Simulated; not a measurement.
# Neighbours in La₂C₃, shell by shell

La₂C₃, cubic, space group I4̄3d (No. 220), a = 8.702 Å. The picture shows the structure after relaxing cell and atoms with PBEsol.

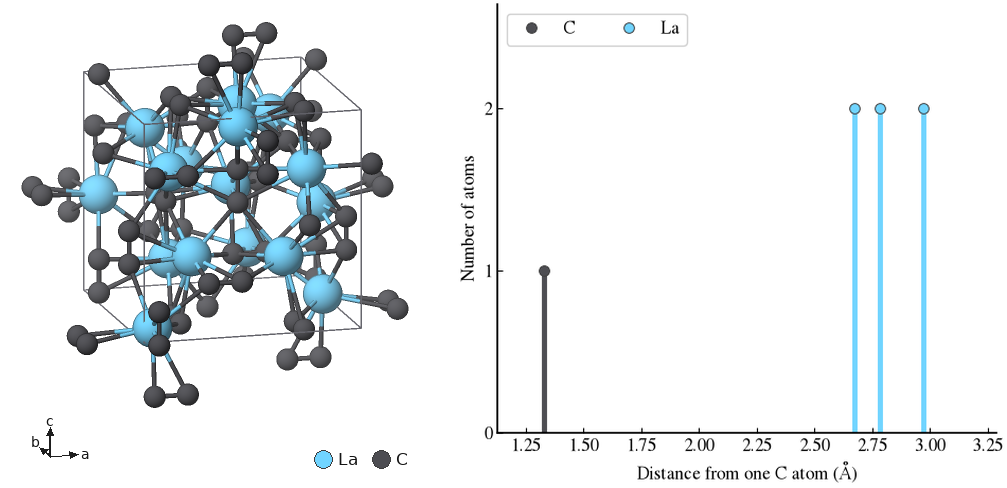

Counting outward from one C, the atoms come in shells: 1 C at 1.33 Å, 2 La at 2.67 Å, 2 La at 2.78 Å and 2 La at 2.97 Å. These are the distances at which a pair distribution function of the crystal peaks. The nearest atoms are C themselves.

| distance (Å) | element | atoms |
| --- | --- | --- |
| 1.328 | C | 1 |
| 2.673 | La | 2 |
| 2.783 | La | 2 |
| 2.970 | La | 2 |

Measured cost: 9 min on 1 thread of Arm Neoverse N1, shared host (cell relaxation, PBEsol, La2C3, 20 atoms, k-mesh 6×6×6, cutoff 420 eV).
